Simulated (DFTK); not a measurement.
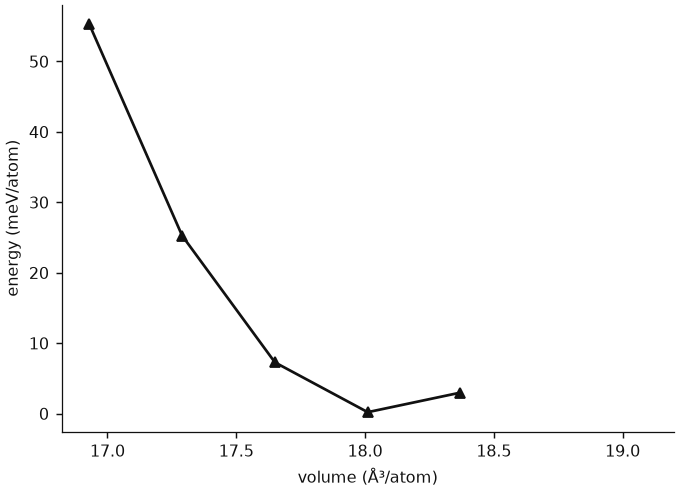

The picture above shows the energy against volume for Ta, space group Im-3m (No. 229).

Cell as given: a = 2.860 Å, b = 2.860 Å, c = 2.860 Å, α = 109.47°, β = 109.47°, γ = 109.47°; 1 atom.

Calculation (DFTK 0.8.2): plane-wave DFT, no spin polarisation; energies at scaled volumes of the given cell, shape and fractions fixed, counted from the fit's minimum, third-order Birch-Murnaghan fit. Level: r2SCAN.

| setting | value |
| --- | --- |
| k mesh | 7×7×7 |
| occupations | Fermi–Dirac |
| smearing width | 0.05 eV |
| potentials | cp2k.nc.sr.pbe.v0_1.semicore.gth |
| wave cutoff | 1388 eV |

The points at volume 18.73 Å³/atom and 19.09 Å³/atom are left out of the plot. What values does the calculation give there?

```tsv
volume (Å³/atom)	energy (meV/atom)
18.73	14.81
19.09	34.65
```

Note: coarse k mesh.

Run time: the r2SCAN equation of state behind this took 15 min of wall time on one thread of Intel Xeon Platinum 8375C (Ice Lake). Command: `julia --threads=1 run.jl`. The host was shared with other jobs.
